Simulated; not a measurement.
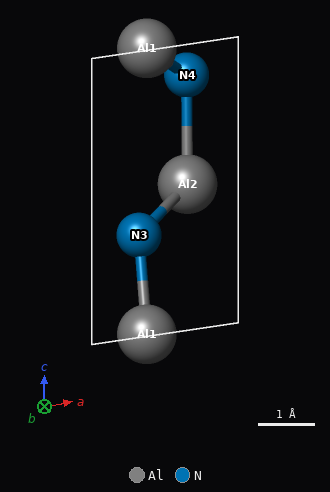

Fig. 1: The structure (ball-and-stick view of the cell of the calculation, set on other vectors, along the b axis; atoms are numbered from 1 in the order of the input). An atom can appear more than once, as a periodic image.

## AlN: single-point calculation

System: AlN (4 atoms in the cell).
Method: DFT PBE, scalar-relativistic, plane waves, PAW, no spin polarisation.

The structure derives from an entry of the Crystallography Open Database. It belongs to a series of runs on one base structure; here: all atoms moved at random (sigma 0.1 A a component), cell strained at random (sigma 0.05). Figures and captions count atoms from 1; the log counts them from 0 in places.

Input file:
```yaml
crystal:
  lattice:
    - [3.1354557172, -0.0190969753, 0.1278606051]
    - [-1.5842663244, 2.5252121638, 0.1308264591]
    - [0.2049689495, 0.3605066108, 5.1221555089]
  atoms:
    - { symbol: Al, position: [0.3762322215, 0.6750741946, 0.0072459173] }
    - { symbol: Al, position: [0.6537082913, 0.3774364229, 0.5112736317] }
    - { symbol: "N", position: [0.3226442093, 0.6556192756, 0.3579151644] }
    - { symbol: "N", position: [0.647415278, 0.2918701069, 0.8935652866] }
basis:
  ecutwfc: 420
kpoints:
  mp_grid: { grid: [12, 12, 6] }
hamiltonian:
  xc: pbe
scf:
  occupations: { method: gaussian, width: 0.05 }
output:
  forces: true
  stress: true
  eigenvalues: true
  write_density: true
  write_potential: true
  elf: true
  volumetric_format: npy
```

Machine: 2 threads of AMD EPYC (Zen 3), 32 GiB of memory available, shared host.

Launch command:
```bash
dft run input.yaml --threads 2 --pin off --max-ram 5120MiB --backend cpu --events-out ev --progress --plain --runs-dir out
```

What the program printed:
```
Engine: dft, x86_64-unknown-linux-gnu
Pseudopotentials: kind: paw
Pseudopotential: Al, paw, valence charge 3, recommended cutoff 420 eV (normal), Al.paw
Pseudopotential: N, paw, valence charge 5, recommended cutoff 420 eV (normal), N.paw
Functional definition: PBE
  parameter kappa = 0.804
  parameter beta = 0.06672455060314922
  exchange = pbe_x(kappa = kappa, mu = beta*pi^2/3)
  correlation = pbe_c(beta = beta)
Crystal: 4 atoms, lattice volume = 40.113 Å³
Basis set: ecut = 420 eV, 773 PW (Γ), exchange–correlation on 48×40×72 points (8 copies of the dense FFT grid, shifted against one another)
Bands: 12, of which v1, the nominal top of the filled ones, is band 8 counted from 1 (7 counted from 0)
Symmetry: 1 space group operations
Space group: P1 (ITA 1), of the structure as read, at distance tolerance 3.4e-5 Å
k-points: 436 of 864 (time reversal used)
Non-local potential: Al, projectors of the file, l = 0: 2, l = 1: 2, l = 2: 1
Non-local potential: N, projectors of the file, l = 0: 2, l = 1: 2, l = 2: 1
PAW form: soft (Blöchl's): semilocal exchange-correlation on the pseudo side does not see the compensation charge
PAW one-centre angular grid: Al, 110 points (default); XC on 64 Gauss nodes
PAW one-centre angular grid: N, 110 points (default); XC on 64 Gauss nodes
Initial density: superposition of atomic densities (neutral atoms: chi_scale 0, normalization atom), corrected by the library's trained network
Initial wavefunctions: pseudopotential atomic-orbital guess
Functional: x = pbe(κ = 0.804, μ = 0.2195149727645171), c = pbe(β = 0.06672455060314922)
SCF iter   1: F=—  HF=-1846.629686 eV  |F-HF|=—  |Δ(HF+E_count)|=         —  Δρ=1.78e-3  dr2=8.29e-4  ethr=1.77e-3  ⟨swp⟩=5.7  Hψ=35045  notcnv=0
preconditioner: auto → none  [insulator: Δε(μ)=3.181 eV  Ē_g=13.041 eV  σ=0.050 eV  W_gap=1.00  n_scr=2 (ndim 8)  ℏωp=23.5 eV  f_vac=0.000  D(μ)=0.00/eV (n_scr^D=0)  ε∞_Penn≈4.2]
SCF iter   2: F=—  HF=-1846.630180 eV  |F-HF|=—  |Δ(HF+E_count)|=   4.94e-4  Δρ=8.13e-4  dr2=1.35e-4  ethr=5.18e-6  ⟨swp⟩=2.5  Hψ=11232  notcnv=0
SCF iter   3: F=—  HF=-1846.630343 eV  |F-HF|=—  |Δ(HF+E_count)|=   1.63e-4  Δρ=2.43e-4  dr2=3.02e-5  ethr=8.46e-7  ⟨swp⟩=2.3  Hψ=7929  notcnv=0
SCF iter   4: F=—  HF=-1846.630385 eV  |F-HF|=—  |Δ(HF+E_count)|=   4.25e-5  Δρ=5.22e-5  dr2=4.42e-7  ethr=1.89e-7  ⟨swp⟩=2.1  Hψ=7491  notcnv=0
iter 5 did not close the SCF: its close was put off for the readings that it lacked (scf_convergence_deferred on its scf_iter line)
SCF iter   5: F=-1846.630386 eV  HF=-1846.630386 eV  |F-HF|=5.57e-9  |Δ(HF+E_count)|=   6.81e-7  Δρ=8.56e-6  dr2=1.43e-8  ethr=2.76e-9  ⟨swp⟩=2.1  Hψ=8115  notcnv=0
SCF iter   6: F=-1846.630386 eV  HF=-1846.630386 eV  |F-HF|=8.29e-10  |Δ(HF+E_count)|=   8.90e-9  Δρ=2.04e-6  dr2=5.38e-10  ethr=8.97e-11  ⟨swp⟩=4.9  Hψ=27345  notcnv=0
SCF 1 converged in 6 iterations: F = -1846.630386 eV  dr2 = 5.38e-10
  greatest PAW one-centre occupation: 0.801 electrons in one spin orbital (limit 2), on the N atom at site 3 (counted from 0), in its partial waves of l = 0
SCF converged after 6 iterations
Free energy (F): -1846.630386 eV
Harris-Foulkes:  -1846.630386 eV  (|F-HF|=8.29e-10)
Internal energy: -1846.630386 eV  (E = F + TS)
E sigma→0 (E₀):  -1846.630386 eV
Fermi energy:    9.966697 eV
--- Per-component energies (eV) ---
  E_band       = 36.791332
  E_kinetic    = 324.259076
  E_local      = -449.591457  (includes V_loc(G=0)·N_el)
  E_nonlocal   = 113.253468
  E_hartree    = 157.036673
  E_xc         = -204.950748
  E_vxc        = -217.510416  (∫ρ·V_xc dr)
  E_paw        = -1191.464179  (= ΣΔE_a)
  E_vpaw       = -47.692835  (= ΣTr[D̂ρ^β])
  E_aug_tail   = 0.000198  (compensation charges beyond the density's cutoff)
  E_ewald      = -595.173417
  E_smearing   = -0.000000  (= −TS)
  E_closure    = -0.000000  (closes the sum)
  Σ components = -1846.630386   (vs F -1846.630386, Δ=0.00e0)
--- Forces (eV/Å), atoms counted from 1 ---
  atom   1  Al    -0.45571318    -7.24757644     1.15267819
  atom   2  Al     0.96867051    -1.39319822    -0.55634433
  atom   3  N     -0.39954843     0.79940420     3.16332457
  atom   4  N     -0.11341167     7.84136442    -3.75968419
  max |Σ_I F_I| component: 2.58e-5 eV/Å
--- Stress (GPa, compression-positive) ---
        5.455601      -6.326153      -5.286410
       -6.326130      56.905876     -25.546463
       -5.286483     -25.546510      11.445973
  P = ⅓ Tr σ = 24.6025 GPa (246.025 kbar)
--- Band table (eV; the first three rows and the last of 436) ---
  k-point 0: bands = ["-7.8510", "-5.6912", "1.1713", "6.5079", "6.9532", "7.1928", "7.4742", "8.3764", "11.5570", "14.9028", "16.8961", "19.0184"]
  k-point 1: bands = ["-7.7518", "-5.8912", "1.5442", "6.4696", "6.6340", "6.9573", "7.4894", "8.3573", "12.0288", "14.8163", "16.9329", "18.9052"]
  k-point 2: bands = ["-7.4740", "-6.3533", "2.5225", "5.2959", "6.5500", "6.9237", "7.5137", "8.3321", "12.9555", "14.4897", "17.0987", "18.7425"]
  k-point 435: bands = ["-5.6226", "-5.2015", "1.6144", "1.8459", "5.7344", "5.9497", "6.6530", "7.2083", "12.3878", "12.9349", "16.7767", "17.5647"]
```

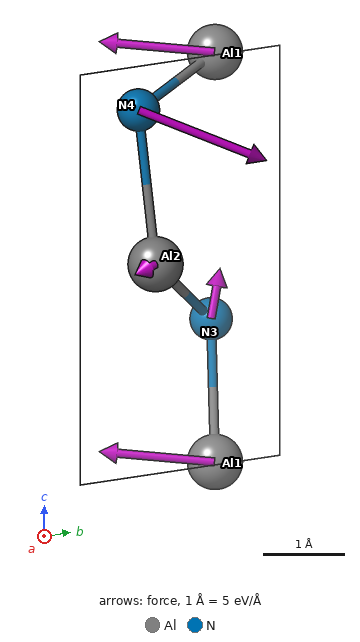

Fig. 2: Forces on the atoms as pink arrows (ball-and-stick view of the cell of the calculation, along the a axis; atoms are numbered from 1 in the order of the input). The largest act on N4 (8.70 eV/Å); Al1 (7.35 eV/Å); N3 (3.29 eV/Å). The geometry is not a stationary point of this energy.

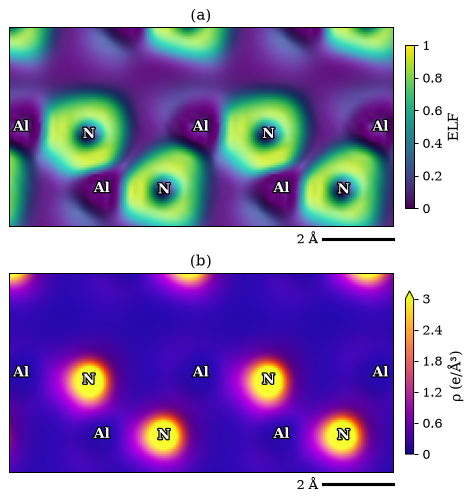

Fig. 3: (a) electron localisation function; (b) valence pseudo-density on the (11̄0) plane of the conventional cell. Al–N (1.59 Å): the density is about 1.1 e/Å³ at the midpoint; the ELF is about 0.85 at the midpoint. Away from the nuclei the density in this plane falls to 0.05 e/Å³ at its lowest. The fields are those of the smooth PAW valence density.

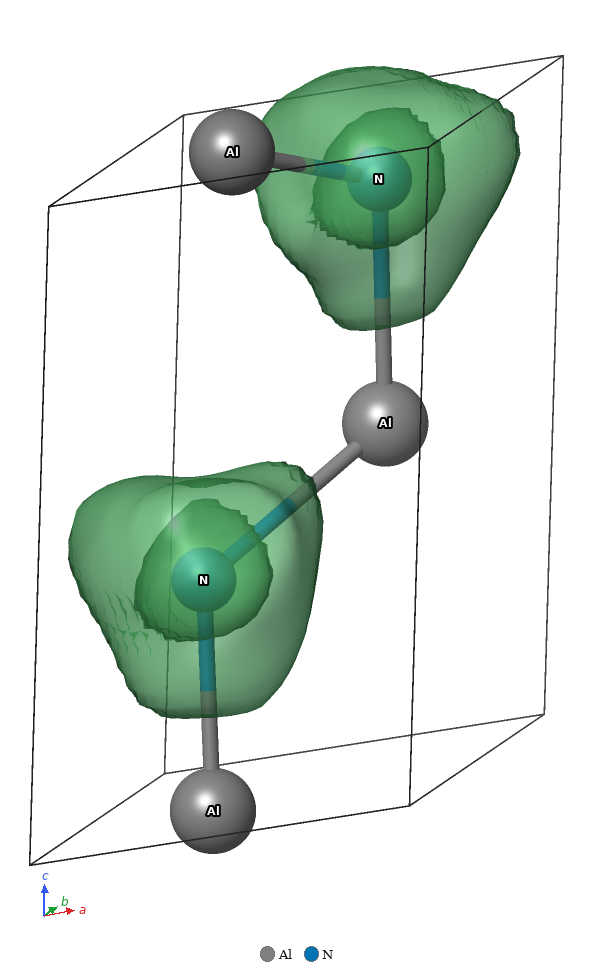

Fig. 4: Isosurface of the ELF at 0.75 (green), seen slightly off an axis. Only the valence region is drawn (cores and ρ < 0.01 e/Å³ removed). Sticks mark near contacts. The outline is the cell set on symmetry axes. Values along the shortest contacts: Al–N (1.59 Å): the ELF is about 0.85 at the midpoint.

Key numbers:

| quantity | value |
| --- | --- |
| outcome | converged |
| space group (tolerance 0.01 Å) | P1 (1) |
| electrons treated | 16 |
| free energy | −1846.6304 eV |
| Fermi energy | 9.967 eV |
| gap on the k-point mesh | 3.18 eV |
| pressure | 24.60 GPa |
| largest force (length of the vector) | 8.697 eV/Å |
| wall time | 11 s (CPU time 21 s) |
| peak memory | 0.57 GiB |
